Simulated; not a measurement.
# BGaH₅NO: one molecule under many settings

How do the results and run time of BGaH₅NO respond when the settings are drawn wide?

Computed with an electronic-structure code, Gaussian basis. Level: the settings change from run to run.

### 1 The molecule

The geometry comes from an earlier relaxation with PBE0-D4 in a triple-zeta def2 set; it is a stationary point, not always the lowest conformer.

SMILES `OB[NH][GaH2]`, 9 atoms, charge 0, spin multiplicity 1.

Atoms are counted from 1 here; the program's logs count them from 0.

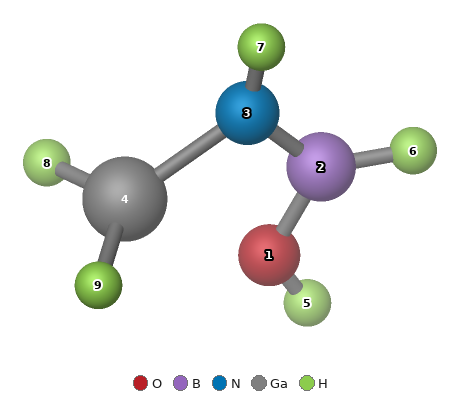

The geometry (oxygen red, boron purple, nitrogen blue, gallium grey, hydrogen green); atoms are numbered from 1 in the order of the file.

Geometry (Å):

| atom | x (Å) | y (Å) | z (Å) |
| --- | --- | --- | --- |
| O1 | -0.7468 | 0.9276 | -0.3063 |
| B2 | 0.3424 | 0.9287 | 0.6066 |
| N3 | 0.8776 | -0.3390 | 0.6184 |
| Ga4 | -0.2724 | -1.2074 | -0.6440 |
| H5 | -1.2535 | 1.7241 | -0.4565 |
| H6 | 0.6435 | 1.9219 | 1.2010 |
| H7 | 1.6594 | -0.6359 | 1.1712 |
| H8 | -1.4857 | -2.0137 | -0.0678 |
| H9 | 0.2356 | -1.3062 | -2.1227 |

### 2 wB97X/pcseg-2

Set apart from the defaults: charge +1, multiplicity 2.

in.yaml reads:

```yaml
crystal:
  periodic: [false, false, false]
  atoms:
    - {symbol: O, position_ang: [-0.746838, 0.927610, -0.306260]}
    - {symbol: B, position_ang: [0.342393, 0.928673, 0.606628]}
    - {symbol: N, position_ang: [0.877612, -0.338954, 0.618395]}
    - {symbol: Ga, position_ang: [-0.272439, -1.207404, -0.644027]}
    - {symbol: H, position_ang: [-1.253469, 1.724062, -0.456468]}
    - {symbol: H, position_ang: [0.643480, 1.921895, 1.200996]}
    - {symbol: H, position_ang: [1.659404, -0.635942, 1.171203]}
    - {symbol: H, position_ang: [-1.485750, -2.013733, -0.067756]}
    - {symbol: H, position_ang: [0.235607, -1.306208, -2.122710]}
basis:
  gaussian: {orbitals: pcseg-2}
total_charge: 1
magnetization: {spin_polarized: true, initial_magnetization: 1}
hamiltonian: {xc: {name: wB97X}}
output: {forces: true}
```

The run is started by

```console
dft run in.yaml --threads 2 --pin off --events-out ev --progress --plain --max-ram 4352MiB
```

What it wrote:

```text
Functional definition: wB97X
  name "wB97X"
  cite "Chai & Head-Gordon, J. Chem. Phys. 128, 084106 (2008) doi:10.1063/1.2834918"
  cite "Becke, J. Chem. Phys. 107, 8554 (1997) doi:10.1063/1.475007"
  parameter omega = 0.3/bohr
  parameter cx = 0.157706
  parameter cx1 = 0.726479
  parameter cx2 = 1.04760
  parameter cx3 = -5.70635
  parameter cx4 = 13.2794
  parameter css1 = -4.33879
  parameter css2 = 18.2308
  parameter css3 = -31.7430
  parameter css4 = 17.2901
  parameter cos1 = 2.37031
  parameter cos2 = -11.3995
  parameter cos3 = 6.58405
  parameter cos4 = -3.78132
  # The coefficients of nought are those of the uniform gas.
  exchange = spin_sum(e_x_unif_sr(omega)*poly(b97_u_x, 1 - cx, cx1, cx2, cx3, cx4)) + cx*exact_x_sr(omega)
      + exact_x_lr(omega)
  correlation = spin_sum(e_c_pw_same_spin*poly(b97_u_same, 1, css1, css2, css3, css4))
      + integral(e_c_pw_opposite_spin*poly(b97_u_opposite, 1, cos1, cos2, cos3, cos4))
1132 factors; their error is unknown
279 factors; integrals over basis functions are off by at most 9.1e-6 eV
mean field evaluation 1: about -56648.5150 eV, gradient 7.3e1 eV
mean field evaluation 2: about -56632.0932 eV, gradient 9.2e1 eV
mean field evaluation 4: about -56668.3404 eV, gradient 3.0e0 eV
mean field evaluation 8: about -56668.5794 eV, gradient 6.4e-1 eV
mean field evaluation 16: about -56668.7764 eV, gradient 9.5e-3 eV
mean field evaluation 32: about -56668.6561 eV, gradient 2.0e0 eV
mean field -56668.77644247 eV, -2082.5391227845 hartree, gradient 2.4e-5 eV, S^2 0.758248; 4 other end points of the search recorded, 0 dependent functions left out
the calculation of the forces begins
reference -56668.77640084 eV, -2082.5391212546 hartree; 28, 27 occupied and 175, 176 virtual orbitals, 1132 factors
Total energy: -56668.77640084 eV, -2082.5391212546 hartree
Atom 0 at    -0.746838     0.927610    -0.306260 Å, force     1.602465    -0.527531     1.160652 eV/Å
Atom 1 at     0.342393     0.928673     0.606628 Å, force    -2.499670     4.468160    -0.555258 eV/Å
Atom 2 at     0.877612    -0.338954     0.618395 Å, force     0.956425    -2.977089    -0.223663 eV/Å
Atom 3 at    -0.272439    -1.207404    -0.644027 Å, force    -0.844049    -0.939650    -1.030932 eV/Å
Atom 4 at    -1.253469     1.724062    -0.456468 Å, force    -0.163578     0.202139    -0.067317 eV/Å
Atom 5 at     0.643480     1.921895     1.200996 Å, force     0.049316    -0.402891    -0.097524 eV/Å
Atom 6 at     1.659404    -0.635942     1.171203 Å, force     0.434043    -0.139718     0.315355 eV/Å
Atom 7 at    -1.485750    -2.013733    -0.067756 Å, force     0.330788     0.198665     0.132062 eV/Å
Atom 8 at     0.235607    -1.306208    -2.122710 Å, force     0.134261     0.117914     0.366624 eV/Å
Dipole moment:     0.298269     0.481081     0.415554 e Å
```

It took 30 s on 2 threads of Arm Neoverse V2, shared host; peak memory 0.83 GiB.

Largest force 5.150 eV/Å, ⟨S²⟩ 0.758.

### 3 PBE0-DH/def2-SVPD

Options: unrestricted orbitals, the search for lower states set to full.

Changes to in.yaml since step 2:

```diff
@@ -13,6 +13,6 @@
 basis:
-  gaussian: {orbitals: pcseg-2}
-total_charge: 1
-magnetization: {spin_polarized: true, initial_magnetization: 1}
-hamiltonian: {xc: {name: wB97X}}
+  gaussian: {orbitals: def2-SVPD}
+magnetization: {spin_polarized: true, initial_magnetization: 0}
+hamiltonian: {xc: {name: PBE0-DH}}
+scf: {lower_state_search: full}
 output: {forces: true}
```

The command is unchanged.

What it wrote:

```text
Functional definition: PBE0-DH
  name "PBE0-DH"
  cite "Brémond & Adamo, J. Chem. Phys. 135, 024106 (2011) doi:10.1063/1.3604569"
  cite "Perdew, Burke & Ernzerhof, Phys. Rev. Lett. 77, 3865 (1996) doi:10.1103/PhysRevLett.77.3865"
  parameter a = 1/2
  parameter c = 1/8
  exchange = (1 - a)*pbe_x + a*exact_x
  correlation = (1 - c)*pbe_c + c*(mp2_os + mp2_ss)
1372 factors; integrals over basis functions are off by at most 1.3e-3 eV
mean field evaluation 1: about -56641.8670 eV, gradient 4.0e1 eV
mean field evaluation 2: about -56641.9475 eV, gradient 4.0e1 eV
mean field evaluation 4: about -56647.7650 eV, gradient 2.3e0 eV
mean field evaluation 8: about -56647.7958 eV, gradient 2.4e-1 eV
mean field evaluation 16: about -56647.7961 eV, gradient 4.4e-5 eV
mean field -56647.79607370 eV, -2081.7681084531 hartree, gradient 8.7e-6 eV, S^2 0.000000; 0 other end points of the search recorded, 0 dependent functions left out
12 core orbitals not correlated: weight in the atoms' cores, before any rotation towards them, 1.000 or more for the frozen orbitals, at most 0.000 for the correlated occupied ones
reference -56647.79610080 eV, -2081.7681094492 hartree; 16, 16 occupied and 113, 113 virtual orbitals, 1372 factors
second order -23.15145273 eV of doubles, -0.00000000 eV of singles
the calculation of the forces begins
Total energy: -56650.69003239 eV, -2081.8744594736 hartree
Atom 0 at    -0.746838     0.927610    -0.306260 Å, force    -0.066187     0.188597     0.009425 eV/Å
Atom 1 at     0.342393     0.928673     0.606628 Å, force    -0.087058    -0.027961    -0.082591 eV/Å
Atom 2 at     0.877612    -0.338954     0.618395 Å, force     0.003283    -0.148402    -0.048163 eV/Å
Atom 3 at    -0.272439    -1.207404    -0.644027 Å, force    -0.015412    -0.002307    -0.013689 eV/Å
Atom 4 at    -1.253469     1.724062    -0.456468 Å, force     0.069507    -0.155171     0.004845 eV/Å
Atom 5 at     0.643480     1.921895     1.200996 Å, force     0.021488     0.101857     0.053045 eV/Å
Atom 6 at     1.659404    -0.635942     1.171203 Å, force     0.033541    -0.002478     0.027138 eV/Å
Atom 7 at    -1.485750    -2.013733    -0.067756 Å, force     0.073296     0.044648    -0.038162 eV/Å
Atom 8 at     0.235607    -1.306208    -2.122710 Å, force    -0.032456     0.001218     0.088152 eV/Å
Dipole moment:    -0.040132     0.292925     0.067263 e Å
```

Run time: 19 s. Hardware: 2 threads of Arm Neoverse V2, shared host; peak memory 0.84 GiB.

Largest force 0.200 eV/Å, dipole 1.46 D, ⟨S²⟩ 0.000.

### 4 wB97X/def2-mTZVP

Set apart from the defaults: charge +1, multiplicity 2, restricted open-shell orbitals, the search for lower states set to off.

Changes to in.yaml since step 3:

```diff
@@ -13,6 +13,7 @@
 basis:
-  gaussian: {orbitals: def2-SVPD}
-magnetization: {spin_polarized: true, initial_magnetization: 0}
-hamiltonian: {xc: {name: PBE0-DH}}
-scf: {lower_state_search: full}
+  gaussian: {orbitals: def2-mTZVP}
+total_charge: 1
+magnetization: {spin_polarized: false, initial_magnetization: 1}
+hamiltonian: {xc: {name: wB97X}}
+scf: {lower_state_search: off}
 output: {forces: true}
```

Launched as before.

What it wrote:

```text
Functional definition: wB97X
  name "wB97X"
  cite "Chai & Head-Gordon, J. Chem. Phys. 128, 084106 (2008) doi:10.1063/1.2834918"
  cite "Becke, J. Chem. Phys. 107, 8554 (1997) doi:10.1063/1.475007"
  parameter omega = 0.3/bohr
  parameter cx = 0.157706
  parameter cx1 = 0.726479
  parameter cx2 = 1.04760
  parameter cx3 = -5.70635
  parameter cx4 = 13.2794
  parameter css1 = -4.33879
  parameter css2 = 18.2308
  parameter css3 = -31.7430
  parameter css4 = 17.2901
  parameter cos1 = 2.37031
  parameter cos2 = -11.3995
  parameter cos3 = 6.58405
  parameter cos4 = -3.78132
  # The coefficients of nought are those of the uniform gas.
  exchange = spin_sum(e_x_unif_sr(omega)*poly(b97_u_x, 1 - cx, cx1, cx2, cx3, cx4)) + cx*exact_x_sr(omega)
      + exact_x_lr(omega)
  correlation = spin_sum(e_c_pw_same_spin*poly(b97_u_same, 1, css1, css2, css3, css4))
      + integral(e_c_pw_opposite_spin*poly(b97_u_opposite, 1, cos1, cos2, cos3, cos4))
these checks for a lower state are left out or cut short: stability, starts, cluster_reference, orbital_swaps, neighbouring_geometries, increment
1053 factors; integrals over basis functions are off by at most 9.8e-4 eV
298 factors; integrals over basis functions are off by at most 7.7e-6 eV
mean field evaluation 1: about -56647.7951 eV, gradient 1.0e2 eV
mean field evaluation 2: about -56647.7990 eV, gradient 1.0e2 eV
mean field evaluation 4: about -56666.3177 eV, gradient 1.1e1 eV
mean field evaluation 8: about -56667.0422 eV, gradient 2.2e0 eV
mean field evaluation 16: about -56667.1105 eV, gradient 9.2e-3 eV
mean field -56667.11047784 eV, -2082.4778997136 hartree, gradient 4.1e-6 eV, S^2 0.750000; 0 other end points of the search recorded, 0 dependent functions left out
the calculation of the forces begins
reference -56667.11044177 eV, -2082.4778983881 hartree; 28, 27 occupied and 85, 86 virtual orbitals, 1053 factors
Total energy: -56667.11044177 eV, -2082.4778983881 hartree
Atom 0 at    -0.746838     0.927610    -0.306260 Å, force     1.778755    -0.812714     1.210150 eV/Å
Atom 1 at     0.342393     0.928673     0.606628 Å, force    -2.532777     4.728469    -0.493354 eV/Å
Atom 2 at     0.877612    -0.338954     0.618395 Å, force     0.969547    -2.961582    -0.207356 eV/Å
Atom 3 at    -0.272439    -1.207404    -0.644027 Å, force    -0.993740    -1.143607    -1.226535 eV/Å
Atom 4 at    -1.253469     1.724062    -0.456468 Å, force    -0.307297     0.466350    -0.096750 eV/Å
Atom 5 at     0.643480     1.921895     1.200996 Å, force     0.048676    -0.414684    -0.102117 eV/Å
Atom 6 at     1.659404    -0.635942     1.171203 Å, force     0.557243    -0.183221     0.403599 eV/Å
Atom 7 at    -1.485750    -2.013733    -0.067756 Å, force     0.296162     0.183650     0.188921 eV/Å
Atom 8 at     0.235607    -1.306208    -2.122710 Å, force     0.183430     0.137338     0.323444 eV/Å
Dipole moment:     0.320271     0.514541     0.445508 e Å
Checks for a lower state left out: stability, starts, cluster_reference, orbital_swaps, neighbouring_geometries, increment
```

Run time: 8.5 s. Hardware: 2 threads of Arm Neoverse V2, shared host.

Largest force 5.387 eV/Å.

### 5 wB97X-V/cc-pVTZ

Options: a point charge of 0.50 e beside it.

Changes to in.yaml since step 4:

```diff
@@ -13,7 +13,3 @@
 basis:
-  gaussian: {orbitals: def2-mTZVP}
-total_charge: 1
-magnetization: {spin_polarized: false, initial_magnetization: 1}
-hamiltonian: {xc: {name: wB97X}}
-scf: {lower_state_search: off}
-output: {forces: true}
+  gaussian: {orbitals: cc-pVTZ, point_charges: [{charge: 0.50, position_ang: [4.590, -0.879, 0.181]}]}
+hamiltonian: {xc: {name: wB97X-V}}
```

Same command.

What it wrote:

```text
Functional definition: wB97X-V
  name "wB97X-V"
  cite "Mardirossian & Head-Gordon, Phys. Chem. Chem. Phys. 16, 9904 (2014) doi:10.1039/C3CP54374A"
  cite "Becke, J. Chem. Phys. 107, 8554 (1997) doi:10.1063/1.475007"
  cite "Vydrov & Van Voorhis, J. Chem. Phys. 133, 244103 (2010) doi:10.1063/1.3521275"
  parameter omega = 0.3/bohr
  parameter cx = 0.167
  parameter cx1 = 0.603
  parameter cx2 = 1.194
  parameter css0 = 0.556
  parameter css1 = -0.257
  parameter cos0 = 1.219
  parameter cos1 = -1.850
  parameter b = 6.0
  parameter c = 0.01
  exchange = spin_sum(e_x_unif_sr(omega)*poly(b97_u_x, 1 - cx, cx1, cx2)) + cx*exact_x_sr(omega) + exact_x_lr(omega)
  correlation = spin_sum(e_c_pw_same_spin*poly(b97_u_same, css0, css1))
      + integral(e_c_pw_opposite_spin*poly(b97_u_opposite, cos0, cos1)) + vv10(b, c)
1246 factors; their error is unknown
280 factors; integrals over basis functions are off by at most 9.3e-6 eV
mean field evaluation 1: about -56664.4655 eV, gradient 6.5e1 eV
mean field evaluation 2: about -56664.0606 eV, gradient 6.6e1 eV
mean field evaluation 4: about -56671.6560 eV, gradient 1.4e0 eV
mean field evaluation 8: about -56671.6623 eV, gradient 4.2e-2 eV
mean field evaluation 16: about -56671.7826 eV, gradient 2.9e-5 eV
mean field -56671.78262122 eV, -2082.6495978159 hartree, gradient 2.9e-5 eV, S^2 0.000000; 0 other end points of the search recorded, 0 dependent functions left out
reference -56671.78261888 eV, -2082.6495977299 hartree; 28, 28 occupied and 175, 175 virtual orbitals, 1246 factors
Total energy: -56671.78261888 eV, -2082.6495977299 hartree
```

It took 9.5 s on 2 threads of Arm Neoverse V2, shared host; peak memory 0.49 GiB.

### 6 LC-wPBE/def2-TZVPP

Set apart from the defaults: unrestricted orbitals.

Changes to in.yaml since step 5:

```diff
@@ -13,3 +13,5 @@
 basis:
-  gaussian: {orbitals: cc-pVTZ, point_charges: [{charge: 0.50, position_ang: [4.590, -0.879, 0.181]}]}
-hamiltonian: {xc: {name: wB97X-V}}
+  gaussian: {orbitals: def2-TZVPP}
+magnetization: {spin_polarized: true, initial_magnetization: 0}
+hamiltonian: {xc: {name: LC-wPBE}}
+output: {forces: true}
```

Launched as before.

What it wrote:

```text
Functional definition: LC-wPBE
  name "LC-wPBE"
  cite "Vydrov & Scuseria, J. Chem. Phys. 125, 234109 (2006) doi:10.1063/1.2409292"
  cite "Heyd & Scuseria, J. Chem. Phys. 120, 7274 (2004) doi:10.1063/1.1668634"
  cite "Ernzerhof & Perdew, J. Chem. Phys. 109, 3313 (1998) doi:10.1063/1.476928"
  cite "Perdew, Burke & Ernzerhof, Phys. Rev. Lett. 77, 3865 (1996) doi:10.1103/PhysRevLett.77.3865"
  parent pbe
  parameter omega = 0.4/bohr
  exchange = pbe_x_sr(omega) + exact_x_lr(omega)
  correlation = pbe_c
1138 factors; their error is unknown
376 factors; integrals over basis functions are off by at most 2.3e-5 eV
mean field evaluation 1: about -56659.8245 eV, gradient 5.0e1 eV
mean field evaluation 2: about -56659.2836 eV, gradient 5.2e1 eV
mean field evaluation 4: about -56667.7304 eV, gradient 1.8e0 eV
mean field evaluation 8: about -56667.7189 eV, gradient 3.0e-2 eV
mean field -56667.71887249 eV, -2082.5002578047 hartree, gradient 6.6e-5 eV, S^2 0.000000; 0 other end points of the search recorded, 0 dependent functions left out
the calculation of the forces begins
reference -56667.71887250 eV, -2082.5002578050 hartree; 28, 28 occupied and 183, 183 virtual orbitals, 1138 factors
Total energy: -56667.71887250 eV, -2082.5002578050 hartree
Atom 0 at    -0.746838     0.927610    -0.306260 Å, force    -0.075413     0.072062    -0.038418 eV/Å
Atom 1 at     0.342393     0.928673     0.606628 Å, force     0.060595    -0.089256     0.020012 eV/Å
Atom 2 at     0.877612    -0.338954     0.618395 Å, force    -0.095022    -0.068153    -0.102909 eV/Å
Atom 3 at    -0.272439    -1.207404    -0.644027 Å, force     0.030100     0.045725     0.040985 eV/Å
Atom 4 at    -1.253469     1.724062    -0.456468 Å, force     0.024506    -0.064851    -0.001761 eV/Å
Atom 5 at     0.643480     1.921895     1.200996 Å, force    -0.015222    -0.035548    -0.025041 eV/Å
Atom 6 at     1.659404    -0.635942     1.171203 Å, force    -0.032247     0.013536    -0.022442 eV/Å
Atom 7 at    -1.485750    -2.013733    -0.067756 Å, force     0.181876     0.116873    -0.091067 eV/Å
Atom 8 at     0.235607    -1.306208    -2.122710 Å, force    -0.079172     0.009612     0.220640 eV/Å
Dipole moment:    -0.037740     0.305569     0.073622 e Å
```

It took 6 s on 2 threads of Arm Neoverse V2, shared host.

Largest force 0.235 eV/Å, dipole 1.52 D, ⟨S²⟩ 0.000.

### 7 PBEsol/aug-pcseg-2

Options: atoms shaken by 0.08 Å, D3(BJ) dispersion, the search for lower states set to full.

in.yaml reads:

```yaml
crystal:
  periodic: [false, false, false]
  atoms:
    - {symbol: O, position_ang: [-0.687429, 1.009031, -0.245688]}
    - {symbol: B, position_ang: [0.331656, 1.067540, 0.614957]}
    - {symbol: N, position_ang: [0.961718, -0.411024, 0.737737]}
    - {symbol: Ga, position_ang: [-0.275738, -1.236509, -0.708523]}
    - {symbol: H, position_ang: [-1.312894, 1.705093, -0.536496]}
    - {symbol: H, position_ang: [0.623077, 1.931341, 1.105683]}
    - {symbol: H, position_ang: [1.615112, -0.547701, 1.168191]}
    - {symbol: H, position_ang: [-1.627205, -1.950346, -0.051761]}
    - {symbol: H, position_ang: [0.109223, -1.359703, -2.180488]}
basis:
  gaussian: {orbitals: aug-pcseg-2}
hamiltonian: {xc: {name: PBEsol}, dispersion: d3bj}
scf: {lower_state_search: full}
output: {forces: true}
```

The command is unchanged.

What it wrote:

```text
Functional definition: PBEsol
  name "PBEsol"
  cite "Perdew et al., Phys. Rev. Lett. 100, 136406 (2008) doi:10.1103/PhysRevLett.100.136406"
  cite "Perdew, Burke & Ernzerhof, Phys. Rev. Lett. 77, 3865 (1996) doi:10.1103/PhysRevLett.77.3865"
  parent pbesol
  exchange = pbesol_x
  correlation = pbesol_c
1328 factors; their error is unknown
mean field evaluation 1: about -56587.5701 eV, gradient 1.0e2 eV
mean field evaluation 2: about -56475.1032 eV, gradient 1.9e2 eV
mean field evaluation 4: about -56604.1135 eV, gradient 3.4e1 eV
mean field evaluation 8: about -56606.3372 eV, gradient 3.3e-1 eV
mean field evaluation 16: about -56606.2950 eV, gradient 4.0e-3 eV
mean field evaluation 32: about -56554.0888 eV, gradient 6.4e1 eV
mean field -56606.29498697 eV, -2080.2429716463 hartree, gradient 5.9e-5 eV, S^2 0.000000; 0 other end points of the search recorded, 0 dependent functions left out
the calculation of the forces begins
reference -56606.29505252 eV, -2080.2429740553 hartree; 28, 28 occupied and 284, 284 virtual orbitals, 1328 factors
Total energy: -56606.35575906 eV, -2080.2452049793 hartree
Atom 0 at    -0.687429     1.009031    -0.245688 Å, force    -2.268418    -0.561752    -2.169046 eV/Å
Atom 1 at     0.331656     1.067540     0.614957 Å, force     1.826888    -8.877450    -0.866285 eV/Å
Atom 2 at     0.961718    -0.411024     0.737737 Å, force   -20.355732     7.760167   -13.144276 eV/Å
Atom 3 at    -0.275738    -1.236509    -0.708523 Å, force     0.089181     0.400850     2.649040 eV/Å
Atom 4 at    -1.312894     1.705093    -0.536496 Å, force     0.682589    -0.209876     0.486465 eV/Å
Atom 5 at     0.623077     1.931341     1.105683 Å, force     1.757581     4.836725     2.870498 eV/Å
Atom 6 at     1.615112    -0.547701     1.168191 Å, force    17.129991    -3.899793    11.086920 eV/Å
Atom 7 at    -1.627205    -1.950346    -0.051761 Å, force     0.853853     0.462311    -0.423906 eV/Å
Atom 8 at     0.109223    -1.359703    -2.180488 Å, force     0.284068     0.088819    -0.489410 eV/Å
Dipole moment:    -0.205816     0.418375    -0.197942 e Å
```

Run time: 9.5 s. Hardware: 2 threads of Arm Neoverse V2, shared host; peak memory 0.61 GiB.

Largest force 25.443 eV/Å, dipole 2.43 D.

[end of part 1 of 2]
